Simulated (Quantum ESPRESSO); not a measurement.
# SrCl2 (Fm-3m): from Born charge to LO-TO splitting

How high does the longitudinal optical mode of SrCl2 (Fm-3m) lie, given the transverse one, the Born charge and ε∞?

Main program and level: Quantum ESPRESSO 7.5; DFT LDA, scalar-relativistic, plane waves, PseudoDojo norm-conserving pseudopotentials.

## 1. The relaxed structure

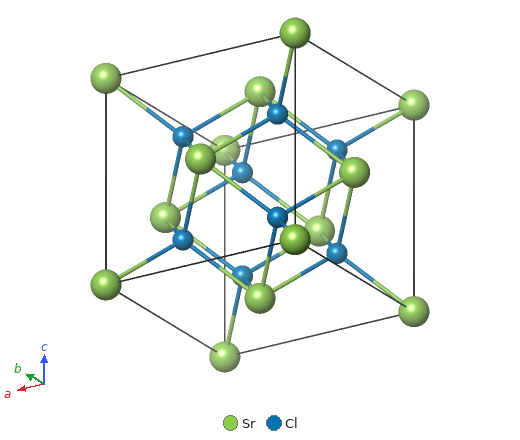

The starting structure, seen from a free direction (strontium green, chlorine blue). This picture shows the conventional cell, with its axes. Some periodic images of atoms are drawn too.

Structure file:

```
Sr Cl
1.0
     0.00000    3.39944    3.39944
     3.39944    0.00000    3.39944
     3.39944    3.39944    0.00000
Sr Cl
1 2
Direct
  0.00000 0.00000 0.00000
  0.25000 0.25000 0.25000
  0.75000 0.75000 0.75000
```

This is the cell after its relaxation at this level of theory, not the database cell from which that began.

## 2. What the response run gave

A linear-response run on the relaxed cell, with the response to an electric field; only its zone-centre results are used. Cutoff 68 Ry, k mesh 6×6×6.

The log of the run:

```text
[banners, grids, parts of the stress and lines that vanish by symmetry left out]
Program PHONON v.7.5
     Reading xml data from directory:

[...]
Exchange-correlation= PW
                           (   1   4   0   0   0   0   0)
[...]
kinetic-energy cut-off    =      68.0000  Ry
     charge density cut-off    =     272.0000  Ry
     convergence threshold     =      1.0E-18
[...]
Exchange-correlation= PW
                           (   1   4   0   0   0   0   0)
[...]
q = (   0.0000000   0.0000000   0.0000000 )
     49 Sym.Ops. (with q -> -q+G )
     G cutoff =  568.6600  (  39957 G-vectors)     FFT grid: ( 48, 48, 48)
     number of k points=    16
[...]
Mode symmetry, O_h (m-3m)  point group:
[...]
Dielectric constant
[...]
End of electric fields calculation
          Dielectric constant in cartesian axis
          (       3.131718047       0.000000000       0.000000000 )
          (       0.000000000       3.131718047       0.000000000 )
          (       0.000000000       0.000000000       3.131718047 )
          Effective charges (d Force / dE) in cartesian axis without acoustic sum rule applied (asr)
           atom    1  Sr    Mean Z*:        2.48849
      Ex  (        2.48849        0.00000       -0.00000 )
      Ey  (        0.00000        2.48849        0.00000 )
      Ez  (       -0.00000       -0.00000        2.48849 )
           atom    2  Cl    Mean Z*:       -1.24507
      Ex  (       -1.24507        0.00000       -0.00000 )
      Ey  (        0.00000       -1.24507       -0.00000 )
      Ez  (       -0.00000       -0.00000       -1.24507 )
           atom    3  Cl    Mean Z*:       -1.24507
      Ex  (       -1.24507        0.00000       -0.00000 )
      Ey  (        0.00000       -1.24507        0.00000 )
      Ez  (       -0.00000        0.00000       -1.24507 )
          Effective charges Sum: Mean:       -0.00166
[...]
Effective charges (d Force / dE) in cartesian axis with asr applied:
           atom    1  Sr    Mean Z*:        2.48904
[...]
atom    2  Cl    Mean Z*:       -1.24452
[...]
atom    3  Cl    Mean Z*:       -1.24452
[...]
Representation #   1 modes #   1   2   3
[...]
End of self-consistent calculation
     Convergence has been achieved
     Representation #   2 modes #   4   5   6
[...]
End of self-consistent calculation
     Convergence has been achieved
     Representation #   3 modes #   7   8   9
[...]
End of self-consistent calculation
     Convergence has been achieved
[...]
Dielectric constant in cartesian axis
          (       3.131718047       0.000000000       0.000000000 )
          (       0.000000000       3.131718047       0.000000000 )
          (       0.000000000       0.000000000       3.131718047 )
          Effective charges (d Force / dE) in cartesian axis without acoustic sum rule applied (asr)
           atom    1  Sr    Mean Z*:        2.48849
      Ex  (        2.48849        0.00000       -0.00000 )
      Ey  (        0.00000        2.48849        0.00000 )
      Ez  (       -0.00000       -0.00000        2.48849 )
           atom    2  Cl    Mean Z*:       -1.24507
      Ex  (       -1.24507        0.00000       -0.00000 )
      Ey  (        0.00000       -1.24507       -0.00000 )
      Ez  (       -0.00000       -0.00000       -1.24507 )
           atom    3  Cl    Mean Z*:       -1.24507
      Ex  (       -1.24507        0.00000       -0.00000 )
      Ey  (        0.00000       -1.24507        0.00000 )
      Ez  (       -0.00000        0.00000       -1.24507 )
          Effective charges Sum: Mean:       -0.00166
[...]
Effective charges (d Force / dE) in cartesian axis with asr applied:
           atom    1  Sr    Mean Z*:        2.48904
[...]
atom    2  Cl    Mean Z*:       -1.24452
[...]
atom    3  Cl    Mean Z*:       -1.24452
[...]
q = (    0.000000000   0.000000000   0.000000000 )
[...]
freq (    1) =       0.011566 [THz] =       0.385809 [cm-1]
     freq (    2) =       0.011566 [THz] =       0.385809 [cm-1]
     freq (    3) =       0.011566 [THz] =       0.385809 [cm-1]
     freq (    4) =       4.657865 [THz] =     155.369662 [cm-1]
     freq (    5) =       4.657865 [THz] =     155.369662 [cm-1]
     freq (    6) =       4.657865 [THz] =     155.369662 [cm-1]
     freq (    7) =       5.743537 [THz] =     191.583762 [cm-1]
     freq (    8) =       5.743537 [THz] =     191.583762 [cm-1]
     freq (    9) =       5.743537 [THz] =     191.583762 [cm-1]
[...]
Mode symmetry, O_h (m-3m)  point group:
     freq (   1-   3) =          0.4  [cm-1]   --> T_1u G_15  G_4- I
     freq (   4-   6) =        155.4  [cm-1]   --> T_1u G_15  G_4- I
     freq (   7-   9) =        191.6  [cm-1]   --> T_2g G_25' G_5+ R

   JOB DONE.
```

```
                       quantity   value
             cell volume Ω (Å³)  78.569
                 mass of Sr (u)  87.620
                 mass of Cl (u)  35.450
     Born charge of Sr, raw (e)   2.489
     Born charge of Cl, raw (e)  -1.245
                             ε∞   3.132
ω(TO) after the sum rule (cm⁻¹)   155.4
```

## 3. The calculation

The charges must sum to zero over the cell; taking off their mean, -0.001 e, leaves Z* = 2.489 e on Sr. In the polar mode Sr moves against the two Cl, so the reduced mass is μ = 87.62 × 70.90 / 158.52 = 39.189 u.

A longitudinal wave builds up a field that adds to the restoring force: ω(LO)² = ω(TO)² + 4π Z*² / (μ Ω ε∞), in Hartree atomic units. With μ = 71437 electron masses and Ω = 530.21 bohr³ the second term is 6.5634e-07 Ha², or 31615 cm⁻² (1 Ha = 219474.6 cm⁻¹).

So ω(LO) = √(24140 + 31615) = 236.1 cm⁻¹, and by the Lyddane-Sachs-Teller relation ε₀ = ε∞ (ω(LO)/ω(TO))² = 7.23.

## 4. Check against the program

The analysis program adds the same non-analytic term to the full matrix, here for q along (1 0 0).

The log of the run:

```text
[banners, grids, parts of the stress and lines that vanish by symmetry left out]
[banner, memory and clock lines left out]
Program DYNMAT v.7.5

     Reading Dynamical Matrix from file g.dyn
     ...Force constants read
     ...epsilon and Z* read

     Polarizability (A^3 units)
     multiply by 0.584600 for Clausius-Mossotti correction
        13.328262    0.000000    0.000000
         0.000000   13.328262    0.000000
         0.000000    0.000000   13.328262

     IR activities are in (D/A)^2/amu units

# mode   [cm-1]    [THz]      IR
    1      0.00    0.0000    0.0000
    2      0.00    0.0000    0.0000
[...]
8    191.58    5.7435    0.0000
    9    236.12    7.0788    3.6473

[end of the log left out, with the tail of the file of modes that dynmat.x writes under the same name]
```

ε₀ comes from the program's run without a direction of q.

```
    quantity  by hand  program
ω(LO) (cm⁻¹)    236.1    236.1
          ε₀     7.23     7.23
```

## 5. Outcome

```json
{
 "TO mode": "155.4 cm⁻¹",
 "LO mode": "236.1 cm⁻¹",
 "static dielectric constant": "7.233"
}
```

What this shows: The LO mode of SrCl2 (Fm-3m) lies at 236 cm⁻¹, 81 cm⁻¹ above the TO mode; the formula meets the program within 0.1 cm⁻¹, as it must for a cubic crystal with one polar mode. ω(LO)² − ω(TO)² goes with Z*²/ε∞: an error of 5 % in ε∞ would move the LO mode by 3.2 cm⁻¹, and semilocal functionals tend to overestimate ε∞. These are harmonic values at zero temperature, at the volume of this functional, for the structure held cubic; stability elsewhere in the zone is no part of this calculation.

Wall times in the study that this comes from, which may hold more runs than are used here (LDA, SrCl2, 3 atoms, k-mesh 6×6×6, cutoff 68 Ry), on shared hosts:

| program | run | hardware | runs | wall time |
| --- | --- | --- | --- | --- |
| Quantum ESPRESSO's pw.x | SCF | 4 MPI ranks of Intel Xeon Platinum 8259CL at 2.50GHz (Skylake/Cascade Lake) | 1 | 9.3 s |
| Quantum ESPRESSO's ph.x | phonons by linear response | 4 MPI ranks of Intel Xeon Platinum 8259CL at 2.50GHz (Skylake/Cascade Lake) | 1 | 3 min |
| Quantum ESPRESSO's dynmat.x | zone-centre modes, IR and Raman | 1 thread of Intel Xeon Platinum 8259CL at 2.50GHz (Skylake/Cascade Lake) | 2 | 0.66 s each |

Each time is that of one step. Some steps read the files of earlier runs, which need not all be listed here.

[Host names and launcher messages were left out of these logs when they were recorded.]

[Logs are printed without paths, hosts, clocks, repeated set-up lines and the standing remarks that a program may print on its own settings, such as how far it seeks lower states.]

[Hosts, paths, dates, database ids (printed as entryN), source tags and the programs' standing remarks are cut or masked in the printed files.]
